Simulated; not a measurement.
Single-point calculation of Si9O19 (charge −1) (part 1 of 2)

Si9O19 (defect cell, 28 atoms in the cell, total charge −1), computed with DFT, PBE, plane waves, PAW, spin-polarised.

The structure derives from a Materials Project entry. Figures and captions count atoms from 1; the log counts them from 0 in places.

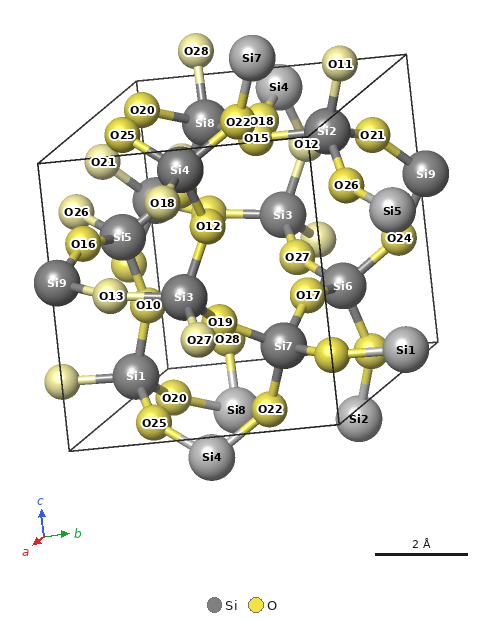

**Figure 1.** The input geometry (ball-and-stick view of the cell of the calculation, seen slightly off an axis; neighbours outside the cell are drawn fainter; atoms are numbered from 1 in the order of the input). An atom can appear more than once, as a periodic image.

### Input
```yaml
crystal:
  lattice:
    - [2.5100214627, 4.3474847016, -5.5094746217]
    - [2.5100214628, -4.3474847015, -5.5094746217]
    - [-5.0200429255, 0.0, -5.5094746217]
  atoms:
    - { symbol: Si, position: [0.7049461181, 0.1579541955, 0.1612996248] }
    - { symbol: Si, position: [0.3467510424, 0.8168045341, 0.8499735351] }
    - { symbol: Si, position: [0.0070612618, 0.4859508596, 0.4919777316], spin: 0.143 }
    - { symbol: Si, position: [0.9170552419, 0.4873019197, 0.9095778406] }
    - { symbol: Si, position: [0.5988011237, 0.123027157, 0.6175045396] }
    - { symbol: Si, position: [0.2762791799, 0.7844988984, 0.2946149248] }
    - { symbol: Si, position: [0.7255707785, 0.720056998, 0.221334406] }
    - { symbol: Si, position: [0.3635214497, 0.3788346431, 0.9245943271], spin: 0.143 }
    - { symbol: Si, position: [0.0476899053, 0.0420145829, 0.5948424253] }
    - { symbol: O, position: [0.6225169436, 0.197584878, 0.3809275375] }
    - { symbol: O, position: [0.2872914408, 0.8658367917, 0.0632116146] }
    - { symbol: O, position: [0.8711121118, 0.5464400593, 0.6941296723] }
    - { symbol: O, position: [0.0974357715, 0.2518803759, 0.5445451942], spin: 0.143 }
    - { symbol: O, position: [0.7905835307, 0.9196766737, 0.1892559191] }
    - { symbol: O, position: [0.4335718781, 0.5861238757, 0.8717344402] }
    - { symbol: O, position: [0.8144786159, 0.060840029, 0.6627040026] }
    - { symbol: O, position: [0.4943607198, 0.7369690703, 0.3288788742] }
    - { symbol: O, position: [0.1401893946, 0.4962525187, 0.8568639683], spin: 0.143 }
    - { symbol: O, position: [0.8543036316, 0.5450545044, 0.3568669714] }
    - { symbol: O, position: [0.5475656196, 0.2247367677, 0.0359891654], spin: 0.143 }
    - { symbol: O, position: [0.1475463132, 0.9014331084, 0.771077853] }
    - { symbol: O, position: [0.7682154992, 0.6589663256, 0.018095151] }
    - { symbol: O, position: [0.4552774677, 0.2914597512, 0.7224841671] }
    - { symbol: O, position: [0.1335113411, 0.9513688451, 0.4051711959] }
    - { symbol: O, position: [0.8775328498, 0.2735420581, 0.0393314446] }
    - { symbol: O, position: [0.5115261175, 0.9291964824, 0.6979717375] }
    - { symbol: O, position: [0.1870874595, 0.5924037313, 0.386649814], spin: 0.143 }
    - { symbol: O, position: [0.2117368527, 0.3136454598, 0.1363053145], spin: 0.143 }
  host:
    lattice:
      - [5.0200429255, 0.0, 0.0]
      - [-2.5100214628, 4.3474847015, 0.0]
      - [0.0, 0.0, 5.5094746217]
    atoms:
      - { symbol: Si, position: [0.5234748573, 0.5234748573, 0.0] }
      - { symbol: Si, position: [0.0, 0.4765251427, 0.6666666667] }
      - { symbol: Si, position: [0.4765251427, 0.0, 0.3333333333] }
      - { symbol: O, position: [0.2557642082, 0.4144596219, 0.7945742551] }
      - { symbol: O, position: [0.5855403781, 0.8413045863, 0.1279075884] }
      - { symbol: O, position: [0.1586954137, 0.7442357918, 0.4612409217] }
      - { symbol: O, position: [0.4144596219, 0.2557642082, 0.2054257449] }
      - { symbol: O, position: [0.7442357918, 0.1586954137, 0.5387590783] }
      - { symbol: O, position: [0.8413045863, 0.5855403781, 0.8720924116] }
total_charge: -1
basis:
  ecutwfc: "450 eV"
  xc_grid: 2
kpoints:
  mp_grid: { grid: [2, 2, 2], shift: [0.5, 0.5, 0.5] }
hamiltonian:
  xc: pbe
scf:
  occupations: { method: gaussian, width: 0.01 }
output:
  forces: true
  eigenvalues: true
magnetization:
  spin_polarized: true
```

Command:
```bash
dft run input.yaml --threads 4 --pin off --max-ram 10240MiB --backend cpu --events-out ev --progress --plain --runs-dir out
```

### Output
```
Engine: dft, x86_64-unknown-linux-gnu
Pseudopotentials: kind: paw
Pseudopotential: Si, paw, valence charge 4, recommended cutoff 420 eV (normal), Si.paw
Pseudopotential: O, paw, valence charge 6, recommended cutoff 420 eV (normal), O.paw
Functional definition: PBE
  parameter kappa = 0.804
  parameter beta = 0.06672455060314922
  exchange = pbe_x(kappa = kappa, mu = beta*pi^2/3)
  correlation = pbe_c(beta = beta)
Crystal: 28 atoms, lattice volume = 360.726 Å³
Basis set: ecut = 450 eV, 7765 PW (Γ), exchange–correlation on 108×108×108 points (8 copies of the dense FFT grid, shifted against one another)
Bands: 105, of which v1, the nominal top of the filled ones, is band 76 counted from 1 (75 counted from 0)
Symmetry: 1 space group operations
Space group: P1 (ITA 1), of the structure as read, at distance tolerance 7.1e-5 Å
Magnetic group: BNS 1.1 (UNI 1), of the structure as read, at distance tolerance 7.1e-5 Å
k-points: 4 of 8 (time reversal used)
Non-local potential: Si, projectors of the file, l = 0: 2, l = 1: 2, l = 2: 2
Non-local potential: O, projectors of the file, l = 0: 2, l = 1: 2, l = 2: 1
PAW form: soft (Blöchl's): semilocal exchange-correlation on the pseudo side does not see the compensation charge
PAW one-centre angular grid: Si, 110 points (default); XC on 64 Gauss nodes
PAW one-centre angular grid: O, 110 points (default); XC on 64 Gauss nodes
Initial density: superposition of atomic densities (chi_scale 0.1, normalization cell, long waves kept (reshape's long-wave potential 0.08 eV rms))
Starting moments: Σ|m| = 1.001 μB on 7 of 28 sites
Initial wavefunctions: pseudopotential atomic-orbital guess
Functional: x = pbe(κ = 0.804, μ = 0.2195149727645171), c = pbe(β = 0.06672455060314922)
SCF iter   1: F=—  HF=-16536.608681 eV  |F-HF|=—  |Δ(HF+E_count)|=         —  Δρ=6.16e-2 (↑5.80e-2 ↓6.16e-2)  dr2=4.37e1  dr2_m=8.03e-1  M=1.000 μB ∫|m|=1.069 μB  β_m=0.30  ethr=3.10e-3  ⟨swp⟩=6.2  Hψ=3718  notcnv=0  defer=44
preconditioner: auto → Resta (q_TF=auto, 2.360 Å⁻¹)  ε∞=2.9  [insulator: Δε(μ)=0.207 eV  Ē_g=17.537 eV  σ=0.010 eV  W_gap=1.00  n_scr=88 (ndim 8)  ℏωp=24.0 eV  f_vac=0.020  D(μ)=0.00/eV (n_scr^D=0)  ε∞_Penn≈2.9]
spin=Collinear: Resta preconditioning applied to the charge; magnetization (m = ρ↑ − ρ↓) channel mixes plain (no charge-response kernel on spin).
SCF iter   2: F=—  HF=-16526.608495 eV  |F-HF|=—  |Δ(HF+E_count)|=    1.00e1  Δρ=3.04e-2 (↑2.83e-2 ↓3.04e-2)  dr2=9.63e0  dr2_m=3.55e-1  M=1.000 μB ∫|m|=1.064 μB  β_m=0.30  ethr=3.10e-3  ⟨swp⟩=3.0  Hψ=1612  notcnv=0  defer=201
SCF iter   3: F=—  HF=-16524.793554 eV  |F-HF|=—  |Δ(HF+E_count)|=    1.81e0  Δρ=1.74e-2 (↑1.60e-2 ↓1.74e-2)  dr2=1.37e0  dr2_m=1.80e-1  M=1.000 μB ∫|m|=1.074 μB  β_m=0.30  ethr=3.10e-3  ⟨swp⟩=2.5  Hψ=1361  notcnv=0  defer=197
SCF iter   4: F=—  HF=-16524.877238 eV  |F-HF|=—  |Δ(HF+E_count)|=   8.37e-2  Δρ=6.87e-3 (↑5.82e-3 ↓6.87e-3)  dr2=6.28e-2  dr2_m=1.16e-1  M=1.000 μB ∫|m|=1.076 μB  β_m=0.30  ethr=9.08e-4  ⟨swp⟩=2.5  Hψ=1085  notcnv=0  defer=197
SCF iter   5: F=—  HF=-16524.936752 eV  |F-HF|=—  |Δ(HF+E_count)|=   5.95e-2  Δρ=4.67e-3 (↑4.67e-3 ↓4.59e-3)  dr2=1.32e-2  dr2_m=6.61e-2  M=1.000 μB ∫|m|=1.077 μB  β_m=0.30  ethr=4.16e-5  ⟨swp⟩=2.5  Hψ=1315  notcnv=0  defer=194
SCF iter   6: F=—  HF=-16524.967723 eV  |F-HF|=—  |Δ(HF+E_count)|=   3.10e-2  Δρ=3.54e-3 (↑3.54e-3 ↓3.33e-3)  dr2=3.93e-3  dr2_m=3.78e-2  M=1.000 μB ∫|m|=1.081 μB  β_m=0.30  ethr=8.72e-6  ⟨swp⟩=3.0  Hψ=1180  notcnv=0  defer=194
SCF iter   7: F=—  HF=-16524.984485 eV  |F-HF|=—  |Δ(HF+E_count)|=   1.68e-2  Δρ=2.57e-3 (↑2.57e-3 ↓2.55e-3)  dr2=2.98e-4  dr2_m=2.16e-2  M=1.000 μB ∫|m|=1.084 μB  β_m=0.30  ethr=2.60e-6  ⟨swp⟩=3.1  Hψ=1216  notcnv=0  defer=194
Mixer restart at iter 7: flushing history
spin-set hold released at iteration 7 (site moments contracting): the magnetisation degrees of freedom join the quasi-Newton model from the next iteration; the mixer history was flushed
SCF iter   8: F=—  HF=-16524.990861 eV  |F-HF|=—  |Δ(HF+E_count)|=   6.38e-3  Δρ=2.05e-3 (↑1.90e-3 ↓2.05e-3)  dr2=4.20e-4  dr2_m=1.28e-2  M=1.000 μB ∫|m|=1.086 μB  β_m=0.65  ethr=1.97e-7  ⟨swp⟩=3.0  Hψ=1231  notcnv=0  defer=194
SCF iter   9: F=—  HF=-16525.000172 eV  |F-HF|=—  |Δ(HF+E_count)|=   9.31e-3  Δρ=4.76e-4 (↑4.76e-4 ↓4.10e-4)  dr2=1.97e-3  dr2_m=3.24e-5  M=1.000 μB ∫|m|=1.095 μB  β_m=0.54  ethr=1.97e-7  ⟨swp⟩=3.5  Hψ=1790  notcnv=0  defer=194
SCF iter  10: F=—  HF=-16524.999766 eV  |F-HF|=—  |Δ(HF+E_count)|=   4.06e-4  Δρ=1.18e-4 (↑1.07e-4 ↓1.18e-4)  dr2=9.81e-5  dr2_m=2.64e-5  M=1.000 μB ∫|m|=1.096 μB  β_m=0.68  ethr=1.97e-7  ⟨swp⟩=3.0  Hψ=1389  notcnv=0  defer=194
SCF iter  11: F=—  HF=-16525.000516 eV  |F-HF|=—  |Δ(HF+E_count)|=   7.50e-4  Δρ=4.38e-5 (↑3.79e-5 ↓4.38e-5)  dr2=1.62e-5  dr2_m=1.53e-6  M=1.000 μB ∫|m|=1.096 μB  β_m=0.64  ethr=6.50e-8  ⟨swp⟩=2.4  Hψ=1240  notcnv=0  defer=194
SCF iter  12: F=—  HF=-16525.000515 eV  |F-HF|=—  |Δ(HF+E_count)|=   1.35e-6  Δρ=1.51e-5 (↑1.51e-5 ↓1.35e-5)  dr2=1.60e-6  dr2_m=2.02e-7  M=1.000 μB ∫|m|=1.096 μB  β_m=0.66  ethr=1.07e-8  ⟨swp⟩=2.0  Hψ=1122  notcnv=0  defer=194
SCF iter  13: F=—  HF=-16525.000515 eV  |F-HF|=—  |Δ(HF+E_count)|=   4.40e-7  Δρ=6.28e-6 (↑4.66e-6 ↓6.28e-6)  dr2=2.32e-7  dr2_m=3.47e-8  M=1.000 μB ∫|m|=1.096 μB  β_m=0.79  ethr=1.06e-9  ⟨swp⟩=2.0  Hψ=1122  notcnv=0  defer=194
SCF iter  14: F=—  HF=-16525.000515 eV  |F-HF|=—  |Δ(HF+E_count)|=   1.77e-7  Δρ=3.51e-6 (↑3.18e-6 ↓3.51e-6)  dr2=1.17e-7  dr2_m=2.36e-9  M=1.000 μB ∫|m|=1.096 μB  β_m=0.68  ethr=6.62e-11  ⟨swp⟩=15.2  Hψ=5085  notcnv=0
SCF iter  15: F=-16525.000515 eV  HF=-16525.000515 eV  |F-HF|=3.33e-9  |Δ(HF+E_count)|=   6.28e-9  Δρ=4.62e-7 (↑4.62e-7 ↓4.37e-7)  dr2=2.16e-9  dr2_m=1.08e-10  M=1.000 μB ∫|m|=1.096 μB  ethr=6.62e-11  ⟨swp⟩=4.4  Hψ=2592  notcnv=0
SCF 1 converged in 15 iterations: F = -16525.000515 eV  dr2 = 2.16e-9
  greatest PAW one-centre occupation: 0.883 electrons in one spin orbital (limit 2), on the O atom at site 27 (counted from 0), in its partial waves of l = 0
```

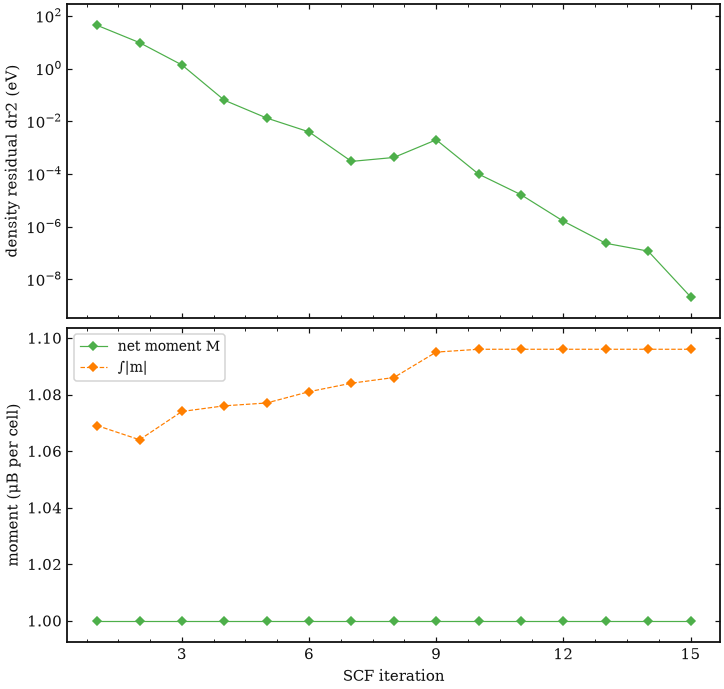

**Figure 2.** Convergence of the self-consistent field: density residual dr2 and magnetic moment against the SCF iteration. The residual comes down, with one marked jump up, by a factor of about 5, at step 9. The net moment stays at 1.0 μB per cell.

```
SCF converged after 15 iterations
Magnetization: 1.0000 μB (76.0000 up, 75.0000 down)
Absolute magnetization: 1.0974 μB (∫|ρ↑−ρ↓|, with the PAW one-centre terms)
Spin contamination: 0.0029 ħ² per cell (⟨S²⟩ above its minimum at these occupations)
Per-site moments (μB) at R_I (Å): [(0.0002562012745497412, 0.6556129548925398), (-2.009422854929346e-5, 0.662452073534846), (-2.614631437775656e-5, 0.6691824375250675), (-0.0003258476375927686, 0.6601754878228312), (-3.412027135832374e-5, 0.6609270885372182), (-9.537610135719299e-6, 0.6660373623253706), (-3.2921523341438547e-6, 0.6676868656376262), (-0.0049743467073849025, 0.6811035343428101), (1.373427573494217e-5, 0.6677568210218532), (-0.0002228128783200592, 0.6761316834849761), (-9.650230840874203e-5, 0.6679595309529224), (0.006239434927524503, 0.6736126707176904), (0.0018638913823719508, 0.6691824375250675), (0.0004000379644705971, 0.6734156333321408), (-0.0012338655470593137, 0.662452073534846), (0.0001247974759308522, 0.6682702427896151), (-1.8899991450116896e-6, 0.6741725924346582), (0.13301037942928548, 0.6601754878228312), (0.0016019365872273913, 0.6676868656376262), (0.058307327522612376, 0.6556129548925398), (0.0004410201694100665, 0.6682094252640906), (-0.0005075044578038552, 0.6707090361786882), (0.0003880614788028317, 0.6609270885372182), (0.0011381376478751281, 0.6660373623253706), (0.0035696817234379787, 0.6757682190414834), (-1.041574073404393e-5, 0.6721798060670724), (0.0003617279332621273, 0.6717133607556374), (0.5796630391099419, 0.6811035343428101)]
Free energy (F): -16525.000515 eV
Harris-Foulkes:  -16525.000515 eV  (|F-HF|=3.33e-9)
Internal energy: -16525.000515 eV  (E = F + TS)
E sigma→0 (E₀):  -16525.000515 eV
Fermi energy:    4.177583 eV
--- Per-component energies (eV) ---
  E_band       = -658.466271
  E_kinetic    = 3797.700443
  E_local      = -9361.771849  (includes V_loc(G=0)·N_el)
  E_nonlocal   = 1131.394664
  E_hartree    = 3366.443375
  E_xc         = -1917.048171
  E_vxc        = -2234.425198  (∫ρ·V_xc dr)
  E_paw        = -7638.610295  (= ΣΔE_a)
  E_vpaw       = -724.292988  (= ΣTr[D̂ρ^β])
  E_aug_tail   = 0.041626  (compensation charges beyond the density's cutoff)
  E_ewald      = -5903.150309
  E_smearing   = -0.000000  (= −TS)
  E_closure    = 0.000000  (closes the sum)
  E_deformation_potential = -11.495543  (in the stress; not in F)
  Σ components = -16525.000515   (vs F -16525.000515, Δ=0.00e0)
```

The run behind this (28 atoms in its input) needed 5 s of wall time on 4 threads of AMD EPYC 9R45 (Zen 5), with a peak memory of 1.2 GiB. The machine was shared, so the time is rough. The program was a development build.
